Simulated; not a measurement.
# The hydrogen on a lattice site H_O in LiLaO2 (P2_1/c) at charge 0, part 2 of 2

How does the lattice of LiLaO2 (P2_1/c) respond to H_O at charge 0, and which states lie at the filling edge? The model is a cell of 64 host atoms with 1 O taken out and 1 H put in.

Plane-wave PAW DFT, PBEsol; relaxation and single points of a defect supercell.

So far: The starting structure; Relaxation, PBEsol.

## 2. Relaxation, PBEsol (continued)

Level of this step: plane-wave PAW DFT, PBEsol; relaxation of all atoms of a defect supercell.

Step by step:

| step | energy less that of the first step (eV) | largest force component (eV/Å) |
| --- | --- | --- |
| 1 | 0.0000 | 1.2068 |
| 2 | -0.0714 | 1.5287 |
| 3 | -0.7313 | 0.3230 |
| 4 | -0.7639 | 0.2744 |
| 5 | -0.7187 | 0.4805 |
| 6 | -0.8565 | 0.0613 |
| 7 | -0.8603 | 0.0688 |
| 8 | -0.8620 | 0.0330 |
| 9 | -0.8540 | 0.1337 |
| 10 | -0.8638 | 0.0276 |
| 11 | -0.8645 | 0.0115 |

Relaxation steps 5, 9 were tried and not accepted.

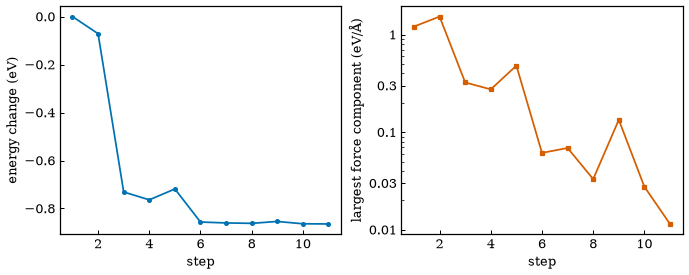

Energy and largest force along the relaxation.

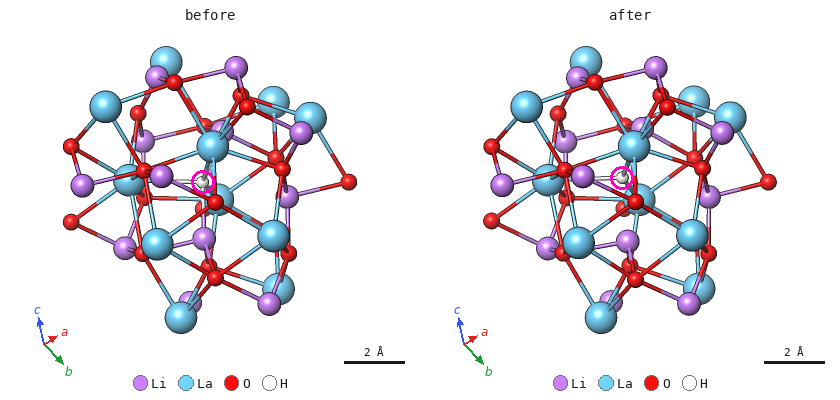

Before and after: the atoms that start within 5 Å of the centre. H57, which moves most, is ringed if it is among them.

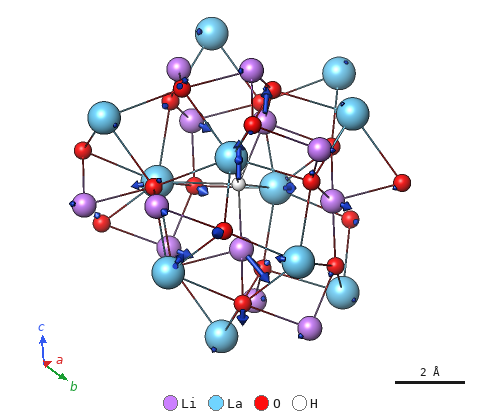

Displacements in the relaxation from the typed sites near the centre, exaggerated, the mean shift taken out; the longest in the cell stands for 0.18 Å.

The atoms that moved most (Å, from the sites as typed, ahead of the random displacement, the mean shift of all atoms taken out):

| atom | dx | dy | dz | length |
| --- | --- | --- | --- | --- |
| H57 | 0.131 | 0.095 | -0.088 | 0.185 |
| Li1 | -0.044 | -0.058 | 0.142 | 0.160 |
| Li7 | 0.092 | 0.064 | -0.051 | 0.123 |
| O39 | -0.091 | 0.040 | 0.020 | 0.101 |
| Li15 | 0.002 | -0.002 | 0.080 | 0.080 |
| O45 | 0.002 | -0.079 | 0.003 | 0.079 |
| La17 | 0.070 | -0.028 | 0.016 | 0.077 |
| O49 | -0.031 | 0.011 | 0.068 | 0.076 |

The largest force component ends at 0.0115 eV/Å, within the tolerance of 0.02 eV/Å. The energy fell by 0.86 eV, counted from the randomly displaced start.

Neighbours of H57 at the end:

| atom | distance (Å) |
| --- | --- |
| Li7 | 1.939 |
| Li1 | 2.184 |
| La23 | 2.475 |
| La25 | 2.490 |
| La17 | 2.512 |
| O40 | 2.884 |
| Li12 | 2.980 |
| O49 | 2.992 |

## 3. Single point on the relaxed structure

Defect states can disperse in a cell of this size, so the energy is taken again at a 2×2×2 shifted mesh, on the relaxed structure. This run also reports how far each state near the gap is spread, and the spin density at the nuclei.

The sampling is now a 2×2×2 shifted mesh.

Contents of q0_M1.point/input.yaml:

```yaml
crystal:
  checkpoint: "../q0_M1.relax.run"
  host: checkpoint
basis:
  ecutwfc: 420
  xc_grid: 2
hamiltonian:
  xc: pbesol
kpoints:
  mp_grid: { grid: [2, 2, 2], shift: [0.5, 0.5, 0.5] }
magnetization:
  spin_polarized: true
  initial_magnetization: 1
  spin_locking: { lock_magnetization: hard }
scf:
  occupations: { method: fermi_dirac, width: 0.01 }
  max_iter: 100
output:
  forces: true
  eigenvalues: true
  charged_corrections:
    epsilon: [4.5, 4.58, 4.51]
    static_epsilon: [[20.94, 0.0, 1.74], [0.0, 19.87, 0.0], [1.74, 0.0, 23.55]]
    defect_position: [0.416717, 0.315001, 0.528692]
  eigenstates: { localisation: true }
  populations: true
  efg: {}
checkpoint:
  read: "../q0_M1.relax.run"
  write: "../q0_M1.point.run"
  compress: false
  write_wavefunctions: false
  write_every: 100000
```

Run with:

```console
$ dft run input.yaml --threads 4 --pin off --max-ram 7536MiB --backend cpu --events-out ev --progress --plain --runs-dir out
```

Numbers of over 12 decimals in the logs are rounded to 6 here.

The log of the run:

```text
[...]
crystal.checkpoint: the structure is that of <dir>, a `relax` run, at its step 11: its result, under pbesol at a charge of 0 e; 64 atoms read, 0 with a starting moment; crystal.structure_sha256 for this input is
La: projections on atomic orbitals take those of the free atom [Kr 4d10] 4f0 5s2 5p6 5d1 6s2, of charge +0.00 (hamiltonian.pseudopotentials.projection_atoms); the dataset's partial waves leave at most 1.9e-5 of an orbital's norm unspanned inside its sphere
La: output.efg is read without spin–orbit coupling, which moves field gradients at and beside such atoms by some per cent and up to a factor of two; PAW files take it under magnetization.noncollinear and magnetization.spin_orbit
[...]
Crystal: 64 atoms, lattice volume = 819.245 Å³
Basis set: ecut = 420 eV, 16015 PW (Γ), exchange–correlation on 150×128×150 points (8 copies of the dense FFT grid, shifted against one another)
Bands: 270, of which v1, the nominal top of the filled ones, is band 206 counted from 1 (205 counted from 0)
Symmetry: 1 space group operations
[...]
k-points: 4 of 8 (time reversal used)
[...]
Stability of the state it starts from, as read at its close in the collinear treatment: not read negative (Ritz values of 1 − χ₀K, real part plus size of imaginary part, from 1.1 to 1.4, by its mixing steps under no symmetry); [...]
Starting moments: Σ|m| = 1 μB on 64 of 64 sites; this step starts from the density that it was given
[...]
iter 1 solved again at ethr=5.45e-7 eV; its pass at ethr=3.10e-3 eV (dr2=2.24e-3 eV) is discarded
[...]
SCF iter   8: F=-119328.505854 eV  HF=-119328.505854 eV  |F-HF|=7.28e-11  |Δ(HF+E_count)|=   4.42e-9  Δρ=1.30e-7 (↑1.24e-7 ↓1.30e-7)  dr2=5.65e-10  dr2_m=1.97e-11  M=1.000 μB ∫|m|=1.068 μB  ethr=2.01e-12  ⟨swp⟩=2.6  Hψ=3841  notcnv=0
SCF 1 converged in 8 iterations: F = -119328.505854 eV  dr2 = 5.65e-10
[...]
SCF converged after 8 iterations
[...]
Magnetization: 1.0000 μB (206.0000 up, 205.0000 down)
Absolute magnetization: 1.0735 μB (∫|ρ↑−ρ↓|, with the PAW one-centre terms)
[...]
Per-site moments (μB) at R_I (Å): [(0.021219, 0.815700), (7.07994610268429e-5, 0.786143), (0.000772003, 0.786098), [... 61 left out ...]
Free energy (F): -119328.505854 eV
[...]
Internal energy: -119328.505854 eV  (E = F + TS)
E sigma→0 (E₀):  -119328.505854 eV
Fermi energy:    11.972613 (↑ 12.089995, ↓ 10.391595) eV
[...]
--- Forces (eV/Å), atoms counted from 1 ---
  atom   1  Li     0.00251043    -0.00926734    -0.00056355
  atom   2  Li    -0.00085081     0.00255246     0.00056629
  [... 4 atoms left out ...]
  atom   7  Li     0.00510588     0.00948788     0.00801720
  [... 4 atoms left out ...]
  atom  12  Li     0.00765265     0.00331875     0.00117517
  [... 4 atoms left out ...]
  atom  17  La     0.02124704     0.00485716     0.00474361
  [... 5 atoms left out ...]
  atom  23  La    -0.01570315     0.00438800     0.02056326
  [... 1 atom left out ...]
  atom  25  La    -0.01019045    -0.01253713    -0.01740254
  [... 14 atoms left out ...]
  atom  40  O     -0.00810327    -0.01117446    -0.00235023
  [... 1 atom left out ...]
  atom  42  O      0.01235484     0.00365494    -0.00299371
  [... 6 atoms left out ...]
  atom  49  O     -0.01459411     0.00533748     0.00853244
  [... 7 atoms left out ...]
  atom  57  H     -0.00086799    -0.00365161     0.00515978
  [... 7 atoms left out ...]
  max |Σ_I F_I| component: 6.12e-6 eV/Å
--- PAW observables at the nuclei: V_zz in 10²¹ V/m², potentials from the cell's mean, atoms counted from 1 ---
  atom   1  Li V_zz =    -0.159762   η = 0.7169   by run symmetry: allowed
            electrostatic potential = -173.840385 V   contact ρ = 93.074448 e/Å³   contact ρ_s (e/Å³): all electrons +0.153605, valence +0.151586
  [... 10 lines on atoms farther from the defect left out ...]
  atom   7  Li V_zz =    -0.215225   η = 0.2620   by run symmetry: allowed
[...]
atom  12  Li V_zz =    -0.097343   η = 0.5272   by run symmetry: allowed
[...]
atom  17  La V_zz =   +12.234490   η = 0.4841   by run symmetry: allowed
[...]
atom  23  La V_zz =   +13.375673   η = 0.5786   by run symmetry: allowed
[...]
atom  25  La V_zz =   -10.302386   η = 0.5752   by run symmetry: allowed
[...]
atom  40  O  V_zz =    +1.285439   η = 0.7539   by run symmetry: allowed
[...]
atom  42  O  V_zz =    +1.114433   η = 0.5364   by run symmetry: allowed
[...]
atom  49  O  V_zz =    +1.741523   η = 0.1970   by run symmetry: allowed
[...]
atom  57  H  V_zz =    -0.214805   η = 0.6152   by run symmetry: allowed
[...]
--- Band table (eV; the first three rows and the last of 8) ---
[...]
[... further k-points left out ...]
--- Löwdin populations: 64 sites ---
  site symbol       q [e]    m [muB]
     0     Li      2.3044     0.0550
     1     Li      2.2585     0.0008
  [... 4 atoms left out ...]
     6     Li      2.2770     0.0056
  [... 4 atoms left out ...]
    11     Li      2.2651     0.0082
  [... 4 atoms left out ...]
    16     La     10.3050     0.0538
  [... 5 atoms left out ...]
    22     La     10.3724     0.2846
  [... 1 atom left out ...]
    24     La     10.3093     0.0831
  [... 14 atoms left out ...]
    39      O      6.6689    -0.0013
  [... 1 atom left out ...]
    41      O      6.6416     0.0016
  [... 6 atoms left out ...]
    48      O      6.7305     0.0008
  [... 7 atoms left out ...]
    56      H      1.2559    -0.0057
  [... 7 atoms left out ...]
  spilling = 0.004533 (of n_electrons = 411.000000)
```

The job ended after 2.3 min (4 threads of Intel Xeon Platinum 8259CL at 2.50GHz (Skylake/Cascade Lake), shared host; peak memory 4.8 GiB).

Under PBEsol at a 2×2×2 shifted mesh the largest force component on this structure is 0.02 eV/Å.

States next to the filling edge at the first k-point, on the run's own zero (eigenstates.tsv). The participation number counts the atoms that a state is spread over, of 64; bands count from 0.

| spin | band | energy (eV) | occupation | participation | largest share on | share |
| --- | --- | --- | --- | --- | --- | --- |
| down | 199 | 8.265 | 1.00 | 29.5 | O45 | 0.06 |
| down | 200 | 8.287 | 1.00 | 30.0 | O62 | 0.08 |
| down | 201 | 8.313 | 1.00 | 29.8 | O43 | 0.07 |
| down | 202 | 8.344 | 1.00 | 34.4 | O33 | 0.06 |
| down | 203 | 8.428 | 1.00 | 27.5 | O61 | 0.08 |
| down | 204 | 8.479 | 1.00 | 29.6 | O58 | 0.06 |
| down | 205 | 12.239 | 0.00 | 24.6 | La23 | 0.10 |
| down | 206 | 12.613 | 0.00 | 40.8 | La24 | 0.06 |
| down | 207 | 12.652 | 0.00 | 38.4 | La32 | 0.07 |
| down | 208 | 12.667 | 0.00 | 41.9 | La28 | 0.05 |
| down | 209 | 12.741 | 0.00 | 34.4 | La30 | 0.07 |
| up | 200 | 8.282 | 1.00 | 30.2 | O62 | 0.08 |
| up | 201 | 8.309 | 1.00 | 30.0 | O43 | 0.07 |
| up | 202 | 8.334 | 1.00 | 34.3 | O33 | 0.06 |
| up | 203 | 8.424 | 1.00 | 27.5 | O61 | 0.07 |
| up | 204 | 8.475 | 1.00 | 29.5 | O58 | 0.06 |
| up | 205 | 11.731 | 1.00 | 14.5 | La23 | 0.14 |
| up | 206 | 12.568 | 0.00 | 41.0 | La24 | 0.05 |
| up | 207 | 12.614 | 0.00 | 39.7 | La28 | 0.06 |
| up | 208 | 12.633 | 0.00 | 39.5 | La32 | 0.06 |
| up | 209 | 12.691 | 0.00 | 30.2 | La30 | 0.07 |
| up | 210 | 12.751 | 0.00 | 36.6 | La19 | 0.05 |

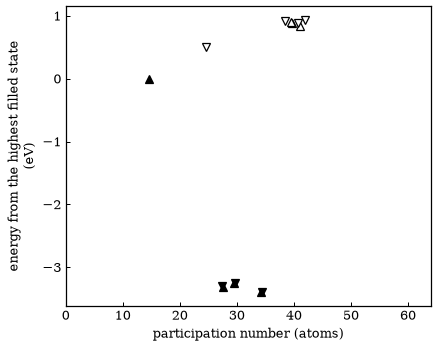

States next to the filling edge at the first k-point: energy against spread. Filled marks are occupied, open marks empty; triangles up and down are the spins.

Under PBEsol at the first k-point of a 2×2×2 shifted mesh, the highest filled state is spin up, spread over 15 of 64 atoms, and the lowest empty one, 0.51 eV above it, is spin down, spread over 25 of 64 atoms.

Löwdin populations of the atoms near the centre, and their excess over far atoms of the same element, which can also hold differences between inequivalent host sites (the log counts sites from 0):

| atom | distance from the centre (Å) | electrons | excess |
| --- | --- | --- | --- |
| H57 | 0.19 | 1.256 | - |
| Li1 | 2.02 | 2.304 | 0.047 |
| Li7 | 2.10 | 2.277 | 0.020 |
| La23 | 2.44 | 10.372 | 0.126 |
| La25 | 2.50 | 10.309 | 0.062 |
| La17 | 2.58 | 10.305 | 0.058 |
| Li12 | 2.93 | 2.265 | 0.008 |
| O40 | 2.96 | 6.669 | -0.029 |

The largest moments in the atoms' spheres: La23 0.06, La18 0.03, La28 0.03, Li1 0.02, La25 0.02, La17 0.01 μB.

Contact couplings A = (2/3) μ0 ge μB gN μN ρs / (2S h), for each element's most abundant magnetic isotope:

| atom | isotope | distance from the centre (Å) | contact spin density (e/Å³) | A (MHz) |
| --- | --- | --- | --- | --- |
| Li1 | 7Li | 2.02 | 0.154 | 39.5 |
| La28 | 139La | 3.98 | 0.347 | 32.7 |
| La23 | 139La | 2.44 | -0.202 | -19.0 |
| H57 | 1H | 0.19 | -0.0263 | -17.4 |
| La18 | 139La | 3.80 | 0.126 | 11.9 |
| La17 | 139La | 2.58 | -0.119 | -11.2 |
| Li7 | 7Li | 2.10 | 0.0359 | 9.2 |
| O53 | 17O | 3.27 | 0.0855 | -7.7 |
| La21 | 139La | 4.61 | -0.0510 | -4.8 |
| O52 | 17O | 3.76 | 0.0211 | -1.9 |

## 4. Summary of results

| Quantity | Value |
| --- | --- |
| charge | 0 |
| total moment | 1.00 μB, locked in the input |
| energy gained in the first finished relaxation of this state as set up | 0.86 eV, from the randomly displaced start |
| largest displacement from the ideal sites | 0.18 Å |
| neighbours of H57 | Li 1.94, Li 2.18, La 2.47, La 2.49, La 2.51, O 2.88 Å |
| move of H57 off its site | 0.18 Å |
| highest filled state at the first k-point | spin up, spread over 15 of 64 atoms |
| lowest empty state at the first k-point | 0.51 eV above it, spin down, spread over 25 of 64 atoms |
| largest contact hyperfine coupling | 40 MHz (7Li, Li1) |

In words: At charge 0 the cell relaxes by 0.86 eV from its start (a figure that depends in part on that start) in its first finished relaxation; after the last one (PBEsol) atoms stand up to 0.18 Å from the ideal sites; at the first k-point the highest filled state is spread over 15 of 64 atoms and the lowest empty one lies 0.51 eV above it. The energy fell by 0.864 eV from the randomly displaced start; against the sites as typed, H57 ends farthest off, by 0.18 Å, once the mean shift is taken out. What this leaves open: PBEsol makes the gap too small and tends to spread out bound carriers; spin–orbit coupling, which can matter with heavy atoms, is left out.

[Logs are printed without paths, hosts, clocks, repeated set-up lines and the standing remarks that a program may print on its own settings, such as how far it seeks lower states.]

[Hosts, paths, dates, database ids (printed as entryN), source tags and the programs' standing remarks are cut or masked in the printed files.]

[A defect's name tells the site on which it was built; relaxed atoms can leave that site.]

[For some hosts the program warned that the k-mesh of the response run may be too coarse for force constants and the static dielectric constant; such warnings are not shown here.]
